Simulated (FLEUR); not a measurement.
## Magnetic state of CoTe from several starts

Aim: find out whether CoTe carries moments, and which collinear order costs least.

Method: PBE with U = 3.5 eV on Co d; all-electron FLAPW, Dirac cores, scalar-relativistic bands, in FLEUR MaX-R8.1.

The database entry behind the starting cell differs from later determinations by our own check (0.1 to 0.3 % short, probably kX units), so it need not match the best structure at ambient conditions.

## 1. The starting structure

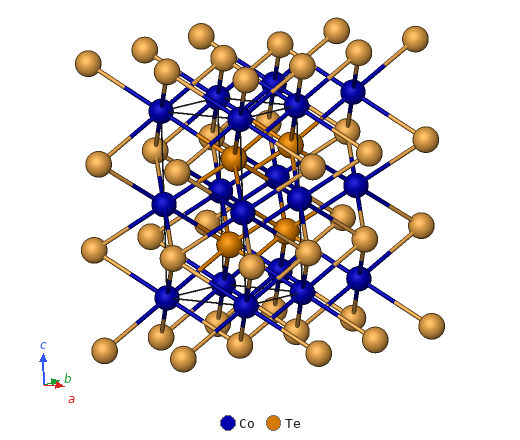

Start, viewed slightly off an axis; cobalt blue, tellurium orange. 1×2×1 cells are drawn. Some periodic images of atoms are drawn too.

## 2. Order 1, typed as ferro ++

The parallel start is the test of whether parallel moments hold. The U counters the self-interaction that shrinks the moments of a localised shell.

inpgen writes inp.xml from crystal.txt; cutoffs, mixing, functional, smearing and local orbitals are then set in the file. The k list default-1 (kpts.xml, not shown) is a Γ-centred 8×8×4 mesh; where the ranks do not divide the number of points, some are split in two of half the weight.

Contents of inp.xml:

```
<?xml version="1.0" encoding="UTF-8" standalone="no"?>
<fleurInput fleurInputVersion="0.39">
   <comment>
      CoTe
   </comment>
   <calculationSetup>
      <cutoffs Kmax="3.6" Gmax="10.8" GmaxXC="10.8" numbands="0"/>
      <scfLoop itmax="120" minDistance="0.0001" maxIterBroyd="15" imix="Anderson" alpha="0.05" precondParam="0.0" spinf="2.0" sdNocoIR="T"/>
      <coreElectrons ctail="T" frcor="F" kcrel="0" coretail_lmax="0"/>
      <xcFunctional name="pbe" relativisticCorrections="F"/>
      <magnetism jspins="2"/>
      <soc l_soc="F" theta="0.0" phi="0.0" spav="F"/>
      <expertModes spex="0" secvar="F"/>
      <geometryOptimization l_f="F" forcealpha="1.0" forcemix="BFGS" epsdisp="0.00001" epsforce="0.00001"/>
      <ldaU l_linMix="F" mixParam="0.05" spinf="1.0"/>
   </calculationSetup>
   <cell>
      <bzIntegration valenceElectrons="66.0" mode="hist" fermiSmearingEnergy="0.00183747">
         <kPointListSelection listName="default-1"/>
         <xi:include xmlns:xi="http://www.w3.org/2001/XInclude" href="kpts.xml"> </xi:include>
      </bzIntegration>
      <xi:include xmlns:xi="http://www.w3.org/2001/XInclude" href="sym.xml"> </xi:include>
      <bulkLattice scale="1.0">
         <bravaisMatrix>
            <row-1>    7.3434757201955998     0.0000000000000000     0.0000000000000000</row-1>
            <row-2>   -3.6717378600977999     6.3596365257516565     0.0000000000000000</row-2>
            <row-3>    0.0000000000000000     0.0000000000000000    10.1289320278560009</row-3>
         </bravaisMatrix>
      </bulkLattice>
   </cell>
   <atomSpecies>
      <species name="Cobalt (Co3.000" element="Co" atomicNumber="27">
         <mtSphere radius="2.41" gridPoints="797" logIncrement="0.015"/>
         <atomicCutoffs lmax="10" lnonsphr="8"/>
         <electronConfig flipSpins="F">
            <coreConfig>(1s1/2) (2s1/2) (2p1/2) (2p3/2)</coreConfig>
            <valenceConfig>(3s1/2) (3p1/2) (3p3/2) (4s1/2) (3d3/2) (3d5/2)</valenceConfig>
            <stateOccupation state="(3d3/2)" spinUp="2.0" spinDown="0.8"/>
            <stateOccupation state="(3d5/2)" spinUp="3.0" spinDown="1.2"/>
         </electronConfig>
         <energyParameters s="4" p="4" d="3" f="4"/>
         <ldaU l="2" U="3.5" J="0.0" l_amf="F"/>
         <lo type="SCLO" l="0" n="3" eDeriv="0"/>
         <lo type="SCLO" l="1" n="3" eDeriv="0"/>
      </species>
      <species name="Tellurium (Te)" element="Te" atomicNumber="52">
         <mtSphere radius="2.41" gridPoints="797" logIncrement="0.016"/>
         <atomicCutoffs lmax="10" lnonsphr="8"/>
         <electronConfig flipSpins="F">
            <coreConfig>(1s1/2) (2s1/2) (2p1/2) (2p3/2) (3s1/2) (3p1/2) (3p3/2) (4s1/2) (3d3/2) (3d5/2) (4p1/2) (4p3/2)</coreConfig>
            <valenceConfig>(5s1/2) (4d3/2) (4d5/2) (5p1/2) (5p3/2)</valenceConfig>
            <stateOccupation state="(5p1/2)" spinUp="0.666667" spinDown="0.666667"/>
            <stateOccupation state="(5p3/2)" spinUp="1.333333" spinDown="1.333333"/>
         </electronConfig>
         <energyParameters s="5" p="5" d="5" f="4"/>
         <lo type="SCLO" l="2" n="4" eDeriv="0"/>
      </species>
   </atomSpecies>
   <atomGroups>
      <atomGroup species="Cobalt (Co3.000">
         <relPos label="                   1">.0000000000 .0000000000 .0000000000</relPos>
         <relPos label="                   2">.0000000000 .0000000000 1.000/2.000</relPos>
         <force calculate="T" relaxXYZ="TTT"/>
      </atomGroup>
      <atomGroup species="Tellurium (Te)">
         <relPos label="                   3">1.000/3.000 -1.000/3.000 1.000/4.000</relPos>
         <relPos label="                   4">-1.000/3.000 1.000/3.000 -1.000/4.000</relPos>
         <force calculate="T" relaxXYZ="TTT"/>
      </atomGroup>
   </atomGroups>
   <output dos="F" band="F" slice="F">
      <bandDOS minEnergy="-.5*Htr" maxEnergy="0.5*Htr" sigma="0.015" storeEVData="T"/>
      <plotting iplot="0" polar="F">
         <plot TwoD="T" vec1="  1.0  0.0  0.0" vec2="  0.0  1.0  0.0" vec3="  0.0  0.0  1.0" zero="  0.0  0.0  0.0" file="plot"/>
      </plotting>
      <moessbauerParams electricFieldGradient="F" isomerShift="F" coreHyperfine="F" valenceHyperfine="F"/>
   </output>
</fleurInput>
```

Contents of crystal.txt:

```
CoTe
&input film=F cartesian=F /
3.88600000000  0.00000000000  0.00000000000
-1.94300000000  3.36537471910  0.00000000000
0.00000000000  0.00000000000  5.36000000000
1.8897261246
1.0 1.0 1.0

4
27 0.00000000000  0.00000000000  0.00000000000 : 3.000
27 0.00000000000  0.00000000000  0.50000000000 : 3.000
52 0.33333333333  0.66666666667  0.25000000000
52 0.66666666667  0.33333333333  0.75000000000

&kpt div1=8 div2=8 div3=4 gamma=T /
```

Run with:

```
> OMP_NUM_THREADS=1 inpgen -f crystal.txt > inpgen.log  # inp.xml is then edited as shown
> OMP_NUM_THREADS=1 mpirun -n 8 fleur_MPI > fleur.log
```

What it wrote:

```text
Welcome to FLEUR        (www.flapw.de)
      MaX-Release 8.1          (www.max-centre.eu)

 ========== k-point set info ==========
 Selected k-point list: default-1
 k-point list type: mesh
 0 x 0 x 0
 Number of k points: 32

 ------------Calculation Setup---------------------------
 Number of MPI-tasks      :            8
 Number of PE/node        :            8
 Number of OMP-threads    :            1
 k-points in parallel     :            8
 pe's per k-point         :            1
 No of k-point loops      :            4
 Eigenvalue solver        :       lapack
 Number of basis functions:          428
 Approximate size of matrices (H+S) per k-point:         0.003 GB
 --------------------------------------------------------
 no density matrix found ... skipping LDA+U
 Reset of history
 Iteration:     1   Distance:      41.91227557 me/bohr^3
 Iteration:     2   Distance:      37.83667987 me/bohr^3
 Iteration:     3   Distance:      31.66412410 me/bohr^3
 Iteration:     4   Distance:      25.91502539 me/bohr^3
 Iteration:     5   Distance:      15.57472449 me/bohr^3
 Iteration:     6   Distance:       9.68262863 me/bohr^3
 Iteration:     7   Distance:       7.28454258 me/bohr^3
 Iteration:     8   Distance:       3.71465016 me/bohr^3
 Iteration:     9   Distance:       1.98852271 me/bohr^3
 Iteration:    10   Distance:       1.58575630 me/bohr^3
[... 20 iterations left out ...]
 Iteration:    31   Distance:       0.02399377 me/bohr^3
 Iteration:    32   Distance:       0.01962074 me/bohr^3
 Iteration:    33   Distance:       0.00869335 me/bohr^3
 Iteration:    34   Distance:       0.00403323 me/bohr^3
 Iteration:    35   Distance:       0.00464241 me/bohr^3
 Iteration:    36   Distance:       0.00298454 me/bohr^3
 Iteration:    37   Distance:       0.00053959 me/bohr^3
 Iteration:    38   Distance:       0.00057281 me/bohr^3
 Iteration:    39   Distance:       0.00014332 me/bohr^3
 Iteration:    40   Distance:       0.00006837 me/bohr^3

 ********************************************************************
 Run finished successfully
 Stop message:
   all done
 ********************************************************************

--- out.xml (last complete iteration) ---
<iteration numberForCurrentRun="   40" overallNumber="   40">
         [... left out ...]
         <bandgap value="0.0322269939" units="eV"/>
         <sumValenceSingleParticleEnergies value="-46.4290064068" units="Htr"/>
         <FermiEnergy value="0.3764172207" units="Htr"/>
         <valenceDensity>
            <mtCharges spin="1">
               <mtCharge atomType="1" total="8.9043735" s="1.2019964" p="3.2268087" d="4.4587915" f="0.0136106"/>
               <mtCharge atomType="2" total="6.6606706" s="0.6972515" p="0.9192560" d="5.0255877" f="0.0151225"/>
            </mtCharges>
            <mtCharges spin="2">
               <mtCharge atomType="1" total="7.4835229" s="1.1884773" p="3.2197088" d="3.0570419" f="0.0150446"/>
               <mtCharge atomType="2" total="6.8154172" s="0.6778512" p="1.1031152" d="5.0188589" f="0.0126814"/>
            </mtCharges>
            <spinDependentCharge spin="1" total="34.1919635" interstitial="3.0618754" mtSpheres="31.1300881"/>
            <spinDependentCharge spin="2" total="31.8080365" interstitial="3.2101561" mtSpheres="28.5978804"/>
            <totalCharge value="66.0000000000"/>
         </valenceDensity>
         [... left out ...]
         <allElectronCharges>
            <spinDependentCharge spin="1" total="80.1919635" interstitial="3.0629771" mtSpheres="77.1289865"/>
            <spinDependentCharge spin="2" total="77.8080365" interstitial="3.2112685" mtSpheres="74.5967679"/>
            <totalCharge value="157.9999999804"/>
         </allElectronCharges>
         <magneticMomentsInMTSpheres units="muBohr">
            <globalMagMoment atomType="1" vec="0.00000   0.00000   1.42085"/>
            <localMagMoment atomType="1" vec="0.00000   0.00000   1.42085"/>
            <globalMagMoment atomType="2" vec="0.00000   0.00000  -0.15474"/>
            <localMagMoment atomType="2" vec="0.00000   0.00000  -0.15474"/>
         </magneticMomentsInMTSpheres>
         <moessbauerParams unitsHFF="kG" unitsIS="e/bohr^3" unitsEFG="Htr/bohr^2">
         </moessbauerParams>
         <totalEnergy value="   -16380.5897867441" units="Htr">
            <sumOfEigenvalues value="    -9843.1376399058">
               <coreElectrons value="-9796.7086334989"/>
               <valenceElectrons value="-46.4290064068"/>
            </sumOfEigenvalues>
            <densityCoulombPotentialIntegral value="-26432.1890717847"/>
            <densityEffectivePotentialIntegral value="-27047.6254192623"/>
            <chargeDenXCDenIntegral value="-472.0946504599"/>
            <FockExchangeEnergyValence value="0.0000000000"/>
            <FockExchangeEnergyCore value="0.0000000000"/>
            <atomTypeDependentContributions atomType="1">
               <electronNucleiInteractionDifferentMTs value="3342.1195874622"/>
               <MadelungTerm value="-16.2886420140"/>
            </atomTypeDependentContributions>
            <atomTypeDependentContributions atomType="2">
               <electronNucleiInteractionDifferentMTs value="16471.9758324720"/>
               <MadelungTerm value="-67.3288841195"/>
            </atomTypeDependentContributions>
            <dftUCorrection value="-0.8245663194"/>
            <tkbTimesEntropy value="0.0004950738"/>
            <freeEnergy value="-16380.5902818178"/>
            <extrapolationTo0K value="-16380.5900342810"/>
         </totalEnergy>
         <ldaUDensityMatrix>
            <densityMatrixFor spin="1" atomType="1" uIndex="1" l="2" U="3.50000000" J="0.00000000">
               (+0.88554,+0.00000) (+0.00000,+0.00000) (+0.00000,+0.00000) (+0.00000,-0.01690) (+0.00000,+0.00000)
               (+0.00000,+0.00000) (+0.90086,+0.00000) (+0.00000,+0.00000) (+0.00000,+0.00000) (+0.00000,+0.01690)
               (+0.00000,+0.00000) (+0.00000,+0.00000) (+0.88601,+0.00000) (+0.00000,+0.00000) (+0.00000,+0.00000)
               (+0.00000,+0.01690) (+0.00000,+0.00000) (+0.00000,+0.00000) (+0.90086,+0.00000) (+0.00000,+0.00000)
               (+0.00000,+0.00000) (+0.00000,-0.01690) (+0.00000,+0.00000) (+0.00000,+0.00000) (+0.88554,+0.00000)
            </densityMatrixFor>
            <densityMatrixFor spin="2" atomType="1" uIndex="1" l="2" U="3.50000000" J="0.00000000">
               (+0.67393,+0.00000) (+0.00000,+0.00000) (+0.00000,+0.00000) (+0.00000,-0.31939) (+0.00000,+0.00000)
               (+0.00000,+0.00000) (+0.41536,+0.00000) (+0.00000,+0.00000) (+0.00000,+0.00000) (+0.00000,+0.31939)
               (+0.00000,+0.00000) (+0.00000,+0.00000) (+0.87846,+0.00000) (+0.00000,+0.00000) (+0.00000,+0.00000)
               (+0.00000,+0.31939) (+0.00000,+0.00000) (+0.00000,+0.00000) (+0.41536,+0.00000) (+0.00000,+0.00000)
               (+0.00000,+0.00000) (+0.00000,-0.31939) (+0.00000,+0.00000) (+0.00000,+0.00000) (+0.67393,+0.00000)
            </densityMatrixFor>
         </ldaUDensityMatrix>
         <ldaUDensityMatrixConvergence>
            <distance spin="1" distance="0.000001"/>
            <distance spin="2" distance="0.000002"/>
         </ldaUDensityMatrixConvergence>
         <densityConvergence units="me/bohr^3">
            <chargeDensity spin="1" distance="0.0000257303"/>
            <chargeDensity spin="2" distance="0.0000452882"/>
            <overallChargeDensity distance="0.0000274189"/>
            <spinDensity distance="0.0000683692"/>
         </densityConvergence>
      </iteration>
```

It took 38 s on 8 MPI ranks of Arm Neoverse V2, shared host; peak memory 0.46 GiB; 5 min of CPU time.

Spin moment in the muffin-tin sphere by atom:

| atom | spin moment in the muffin-tin sphere (μB) |
| --- | --- |
| Co1 | 1.42 |
| Co2 | 1.42 |
| Te3 | -0.15 |
| Te4 | -0.15 |

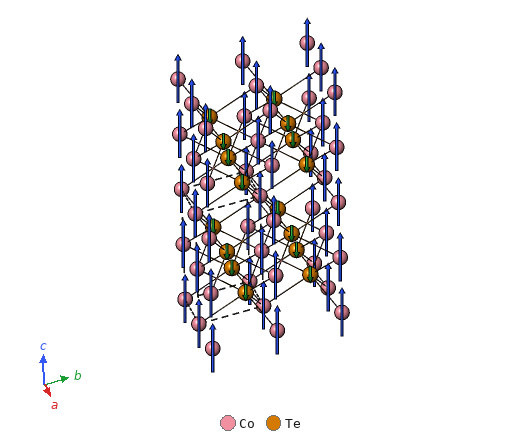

Spin moment in the muffin-tin sphere as arrows, the longest 1.42 μB. Up and down stand for the sign. Arrows give size and sign along the axis of quantisation, drawn up and down the page. Each arrow also spans its atom, so small moments look longer than they are. The two directions have two colours. Bonds to atoms that aren't drawn are left out. 2×2×2 cells are drawn. Some periodic images of atoms are drawn too.

Read from the output:

```yaml
free_energy: -445738.5691 eV
program_s_band_gap_on_this_mesh_in_a_metal_only_a_level_spacing: 0.03223 eV
magnetization: 2.384 μB
final_state: ferromagnetic, with opposed induced moments
```

After 40 cycles the largest moment stands at 1.42 μB.

[end of part 1 of 3]

[Logs and program files are shortened in this print: banners, set-up blocks, solver, clock and traceback lines can be left out without a mark of their own.]

[Logs are printed without paths, hosts, clocks, repeated set-up lines and the standing remarks that a program may print on its own settings, such as how far it seeks lower states.]

[Hosts, paths, dates, database ids (printed as entryN), source tags and the programs' standing remarks are cut or masked in the printed files.]

[Where a cell is said to come from a database of computed structures, the database is the Materials Project.]
